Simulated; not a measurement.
# A test for a periodic distortion in a T-TiS2 monolayer in a cell of 3 units

Does a charge-density wave form in a T-TiS2 monolayer in a cell of 3 units, and how would photoemission show it?

Program: an electronic-structure code. Level of theory: DFT, PBE, plane-wave PAW, default files, scalar-relativistic. Results are calculated unless marked as measured.

**1. The structure**

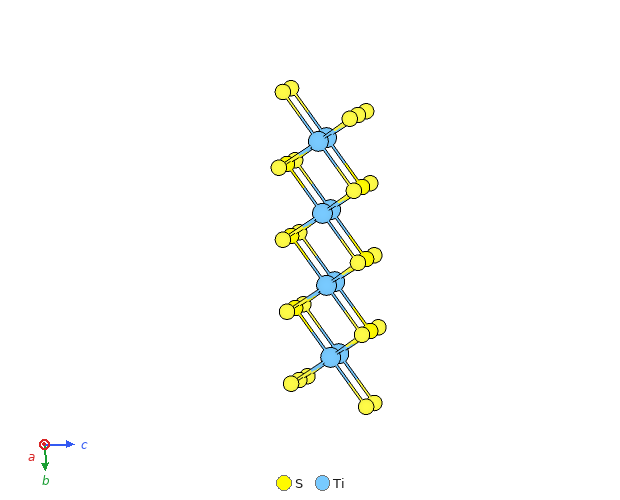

The cell as given, from the side, with the c axis across the page (sulfur yellow, titanium blue). 1×3×1 cells are drawn. Some periodic images of atoms are drawn too.

The cell holds 3 atoms: 2 S and 1 Ti. Its edges and angles: a = 3.412 Å, b = 3.412 Å, c = 17.848 Å, α = 90.0°, β = 90.0°, γ = 120.0°. It derives from TiS2. How the cell was made: sheets cut from a layered crystal; 1 sheet. Regions: L1, 1 atom (1 S); L2, 1 atom (1 Ti); L3, 1 atom (1 S). Vacuum lies along c.

Structure file:

```cif
data_structure
_symmetry_space_group_name_H-M 'P 1'
_symmetry_Int_Tables_number 1
_cell_length_a 3.4120
_cell_length_b 3.4120
_cell_length_c 17.8475
_cell_angle_alpha 90.000
_cell_angle_beta 90.000
_cell_angle_gamma 120.000
_cell_volume 179.94
loop_
_atom_site_label
_atom_site_type_symbol
_atom_site_fract_x
_atom_site_fract_y
_atom_site_fract_z
_atom_site_occupancy
S1 S 0.33333 0.66667 0.57977 1
Ti2 Ti 0.00000 0.00000 0.50000 1
S3 S 0.66667 0.33333 0.42023 1
```

**2. The plain sheet**

The plain sheet, as typed and not relaxed, is the reference.

Input file input.yaml:

```yaml
crystal:
  lattice:
    - [3.412, 0.0, 0.0]
    - [-1.706, 2.954878678, 0.0]
    - [0.0, 0.0, 17.8475]
  atoms:
    - { symbol: S, position: [0.333333333, 0.666666667, 0.579773077] }
    - { symbol: Ti, position: [0.0, 0.0, 0.5] }
    - { symbol: S, position: [0.666666667, 0.333333333, 0.420226923] }
kpoints:
  mp_grid: { grid: [18, 18, 1] }
  band_path:
    path:
      - [0.3333333333333, 0.3333333333333, 0.0]
      - [0.0, 0.0, 0.0]
      - [0.5, 0.0, 0.0]
      - [0.3333333333333, 0.3333333333333, 0.0]
    npoints: 20
scf:
  occupations: { method: fermi_dirac, width: 0.02 }
  n_extra_bands: 8
hamiltonian:
  xc: pbe
  pseudopotentials: { kind: paw }
output:
  forces: true
  write_potential: true
  volumetric_format: []
  dos:
    projected: true
    de: 0.05
    e_range: [-30, 12]
    method: { smearing: { sigma: 0.08, scheme: gaussian } }
  fatbands: true
```

Command:

```bash
$ dft run input.yaml --threads 4 --pin off --max-ram 12288MiB --backend cpu --events-out ev --progress --plain --runs-dir out
```

Numbers of over 12 decimals in the logs are rounded to 6 here.

The program printed:

```text
scf.n_extra_bands = 8 over 12 filled bands (N_el = 24.0): the run solves 20 bands
Engine: dft, aarch64-unknown-linux-gnu
Pseudopotentials: kind: paw
Pseudopotential: S, paw, valence charge 6, recommended cutoff 420 eV (normal), S.paw
Pseudopotential: Ti, paw, valence charge 12, recommended cutoff 420 eV (normal), Ti.paw
Functional definition: PBE
  parameter kappa = 0.804
  parameter beta = 0.066725
  exchange = pbe_x(kappa = kappa, mu = beta*pi^2/3)
  correlation = pbe_c(beta = beta)
Crystal: 3 atoms, lattice volume = 179.939 Å³
Basis set: ecut = 420 eV, 3551 PW (Γ), exchange–correlation on 48×48×240 points (8 copies of the dense FFT grid, shifted against one another)
Bands: 20, of which v1, the nominal top of the filled ones, is band 12 counted from 1 (11 counted from 0)
Symmetry: 12 space group operations
Space group: P-3m1 (ITA 164), of the structure as read, at distance tolerance 5.6e-5 Å
k-points: 37 of 324
Non-local potential: S, projectors of the file, l = 0: 2, l = 1: 2, l = 2: 2
Non-local potential: Ti, projectors of the file, l = 0: 3, l = 1: 2, l = 2: 3, l = 3: 1
PAW form: soft (Blöchl's): semilocal exchange-correlation on the pseudo side does not see the compensation charge
PAW one-centre angular grid: S, 110 points (default); XC on 64 Gauss nodes
PAW one-centre angular grid: Ti, 590 points (default); XC on 64 Gauss nodes
Initial density: superposition of atomic densities (neutral atoms: chi_scale 0, normalization atom), corrected by the library's trained network
Initial wavefunctions: pseudopotential atomic-orbital guess
Functional: x = pbe(κ = 0.804, μ = 0.219515), c = pbe(β = 0.066725)
SCF iter   1: F=—  HF=-4307.691918 eV  |F-HF|=—  |Δ(HF+E_count)|=         —  Δρ=2.09e-3  dr2=1.76e-2  ethr=1.77e-3  ⟨swp⟩=8.8  Hψ=4928  notcnv=0  defer=4
preconditioner: auto → LDOS  [insulator: Δε(μ)=0.081 eV  Ē_g=9.129 eV  σ=0.020 eV  W_gap=0.74  n_scr=10 (ndim 8)  ℏωp=11.1 eV  f_vac=0.641  D(μ)=0.21/eV (n_scr^D=2)  ε∞_Penn≈2.5  β→1.0]
SCF iter   2: F=—  HF=-4307.708521 eV  |F-HF|=—  |Δ(HF+E_count)|=   1.66e-2  Δρ=5.61e-3  dr2=1.39e-1  ethr=7.35e-5  ⟨swp⟩=4.0  Hψ=1961  notcnv=0  defer=109
SCF iter   3: F=—  HF=-4307.692750 eV  |F-HF|=—  |Δ(HF+E_count)|=   1.58e-2  Δρ=5.16e-4  dr2=7.49e-4  ethr=7.35e-5  ⟨swp⟩=2.9  Hψ=1112  notcnv=0  defer=109
SCF iter   4: F=—  HF=-4307.692672 eV  |F-HF|=—  |Δ(HF+E_count)|=   7.82e-5  Δρ=1.30e-4  dr2=6.57e-5  ethr=3.12e-6  ⟨swp⟩=2.0  Hψ=1074  notcnv=0  defer=109
SCF iter   5: F=—  HF=-4307.692565 eV  |F-HF|=—  |Δ(HF+E_count)|=   1.07e-4  Δρ=2.96e-5  dr2=1.62e-6  ethr=2.74e-7  ⟨swp⟩=2.0  Hψ=864  notcnv=0  defer=109
iter 6 met the thresholds in force, and the SCF goes on: an eigenvalue changes by 26.34 meV, over its tolerance of 10.00 meV (output.eigenvalues, Limitations)
SCF iter   6: F=-4307.692566 eV  HF=-4307.692566 eV  |F-HF|=1.63e-7  |Δ(HF+E_count)|=   7.49e-7  Δρ=4.91e-6  dr2=4.85e-8  ethr=4.17e-10  ⟨swp⟩=17.4  Hψ=6485  notcnv=0
iter 7 met the thresholds in force, and the SCF goes on: an eigenvalue changes by 19.36 meV, over its tolerance of 10.00 meV (output.eigenvalues, Limitations)
SCF iter   7: F=-4307.692566 eV  HF=-4307.692566 eV  |F-HF|=3.92e-8  |Δ(HF+E_count)|=   1.46e-7  Δρ=1.20e-6  dr2=1.52e-9  ethr=2.02e-10  ⟨swp⟩=12.1  Hψ=5098  notcnv=0
Mixer restart at iter 7: flushing history
SCF iter   8: F=-4307.692566 eV  HF=-4307.692566 eV  |F-HF|=8.55e-9  |Δ(HF+E_count)|=   4.10e-8  Δρ=1.28e-6  dr2=9.17e-9  ethr=6.33e-12  ⟨swp⟩=10.4  Hψ=4814  notcnv=0
SCF 1 converged in 8 iterations: F = -4307.692566 eV  dr2 = 9.17e-9
  greatest PAW one-centre occupation: 0.999 electrons in one spin orbital (limit 2), on the Ti atom at site 1 (counted from 0), in its partial waves of l = 0
NSCF: frozen V_eff on 61 k-points
SCF converged after 8 iterations
an eigenvalue changed by more than its tolerance at an iteration that met the thresholds in force, so the SCF went on 2 times, its first undamped step at iteration 7: the last check found none over its tolerance
Free energy (F): -4307.692566 eV
Harris-Foulkes:  -4307.692566 eV  (|F-HF|=8.55e-9)
Internal energy: -4307.692051 eV  (E = F + TS)
E sigma→0 (E₀):  -4307.692308 eV
Entropy (-TS):   -0.000515 eV (-0.172 meV/atom)
Fermi energy:    -1.426217 eV
--- Per-component energies (eV) ---
  E_band       = -436.778777
  E_kinetic    = 484.545000
  E_local      = -10564.635092  (includes V_loc(G=0)·N_el)
  E_nonlocal   = 62.580667
  E_hartree    = 5028.197393
  E_xc         = -292.111303
  E_vxc        = -297.301168  (∫ρ·V_xc dr)
  E_paw        = -2246.698036  (= ΣΔE_a)
  E_vpaw       = -178.355716  (= ΣTr[D̂ρ^β])
  E_aug_tail   = 0.000135  (compensation charges beyond the density's cutoff)
  E_ewald      = 3220.429185
  E_smearing   = -0.000515  (= −TS)
  E_closure    = -0.000000  (closes the sum)
  Σ components = -4307.692566   (vs F -4307.692566, Δ=0.00e0)
--- Forces (eV/Å), atoms counted from 1 ---
  atom   1  S      0.00000000    -0.00000000    -0.04989484
  atom   2  Ti     0.00000000     0.00000000     0.00000000
  atom   3  S     -0.00000000     0.00000000     0.04989484
  max |Σ_I F_I| component: 6.94e-18 eV/Å
--- Band table (eV; the first three rows and the last of 37) ---
  k-point 0: bands = [... 8 lower, -4.2024, -2.8669, -1.4329, -1.4329, -1.0102, -1.0102, -0.3802, 2.1440, ... 4 higher]
  k-point 1: bands = [... 8 lower, -4.1893, -2.7619, -1.8109, -1.6600, -0.8776, -0.7898, -0.3040, 1.9988, ... 4 higher]
  k-point 2: bands = [... 8 lower, -4.1538, -2.5589, -2.4838, -1.9984, -0.8400, -0.4752, -0.1256, 1.6907, ... 4 higher]
  k-point 36: bands = [... 8 lower, -5.4659, -4.0883, -3.8481, -3.8481, -0.3306, 0.1431, 0.1431, 1.7442, ... 4 higher]
```

Wall time 5.1 s (4 threads of Arm Neoverse V2, shared host); peak memory 0.5 GiB; 18 s of CPU time.

The column dr2 measures how far the density is from self-consistency, as an energy; F and HF (Harris–Foulkes) agree once it is small.

This step gave:

```
free energy                                    : -4307.6926 eV
energy at zero smearing                        : -4307.6923 eV
smearing term TS                               : 5.15e-4 eV
Fermi energy                                   : -1.426 eV
symmetry operations                            : 12
zero of energy                                 : Fermi level
share of occupied states in no projected shell : 0.0095 of the occupied states in the window
DOS at the Fermi level                         : 0.4138 states/eV/cell
```

The electronic bands at the labelled points (eV, zero at the Fermi level; v1 is the highest filled band, c1 the lowest empty one):

```
point     v4     v3     v2     v1    c1    c2    c3
    K  -4.04  -2.66  -2.42  -2.42  1.10  1.57  1.57
    Γ  -2.78  -1.44  -0.01  -0.01  0.42  0.42  1.05
    M  -2.86  -2.74  -1.95  -1.41  0.04  1.45  1.83
    K  -4.04  -2.66  -2.42  -2.42  1.10  1.57  1.57
```

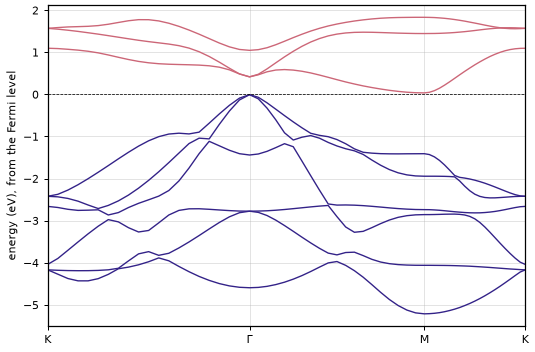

Electronic bands along the path; lines of filled and empty bands in two colours.

From the Fermi level. The planar mean, electrostatic potential by z:

```
z (Å)  planar mean, electrostatic potential (eV)
    0                                       5.76
    1                                       5.76
    2                                       5.76
    3                                       5.76
    4                                       5.76
    5                                       5.75
    6                                       5.37
    7                                      -2.40
    8                                      -6.29
    9                                      -9.23
   10                                      -6.62
   11                                    0.00624
   12                                       5.52
   13                                       5.75
   14                                       5.76
   15                                       5.76
   16                                       5.76
   17                                       5.76
```

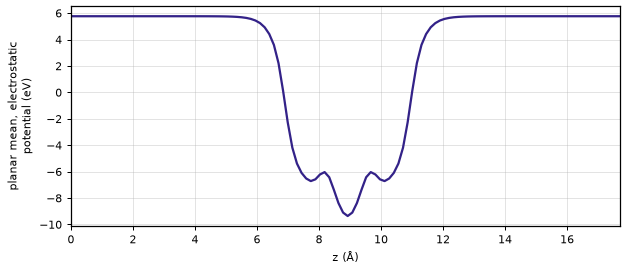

Planar mean, electrostatic potential against z.

The spectra weight each projected shell by its atomic cross section (Dirac–Hartree–Slater) and angular factor, for linear light with the analyser at 10° from the polarisation. Broadening, on top of any smearing of the DOS itself: a Gaussian of 0.6 eV and a Lorentzian of 0.1 eV plus 0.05 times the binding energy (full widths), Fermi edge at 20 K. Each atom is damped by exp[−depth/(λ cos θ)], θ = 60° from the normal, λ from the universal curve. Curves are cut 10 eV under the photon energy, above any shell that the free atom's threshold puts out of reach, or at the lower edge of the window: 10.9 eV at 21.2 eV, 15.2 eV at 150 eV, 15.2 eV at 1253.6 eV, 15.2 eV at 1486.7 eV and 15.2 eV at 9251.7 eV. Dipole terms alone, which is rough above 3 keV; no background, satellites or final-state effects.

Share of each shell in the spectrum's area (%), by photon energy:

```
shell  21.2 eV  150 eV  1253.6 eV  1486.7 eV  9251.7 eV
 S 3s      0.0    21.8       60.8       64.9       90.0
 S 3p     79.0    50.0       33.5       29.9        5.1
Ti 4s      0.2     0.6        2.2        2.4        4.7
Ti 3d     20.8    27.5        3.4        2.6        0.1
```

Cross sections used, in Mb an electron:

```
shell  21.2 eV  150 eV  1253.6 eV  1486.7 eV  9251.7 eV
 S 3s        -   0.067     0.0014     9.8e-4     1.0e-5
 S 3p      1.1   0.071     4.3e-4     2.5e-4     5.0e-7
Ti 4s    0.081   0.013     3.2e-4     2.3e-4     3.3e-6
Ti 3d      2.5    0.16     1.7e-4     9.2e-5     4.2e-8
```

The DOS rests on a finite mesh, so a small value at the Fermi level is uncertain. At the Fermi level the DOS is 0.41 states/eV a cell, and on the broadened curves Ti 3d holds 67 % of the total there.

(Part 1 of 4 ends here.)

[Logs are printed without paths, hosts, clocks, repeated set-up lines and the standing remarks that a program may print on its own settings, such as how far it seeks lower states.]

[Hosts, paths, dates, database ids (printed as entryN), source tags and the programs' standing remarks are cut or masked in the printed files.]

[Maps of the electrostatic potential energy from the program leave out the sawtooth potential of an applied field or a dipole correction, so their vacuum need not be flat; work functions include it.]
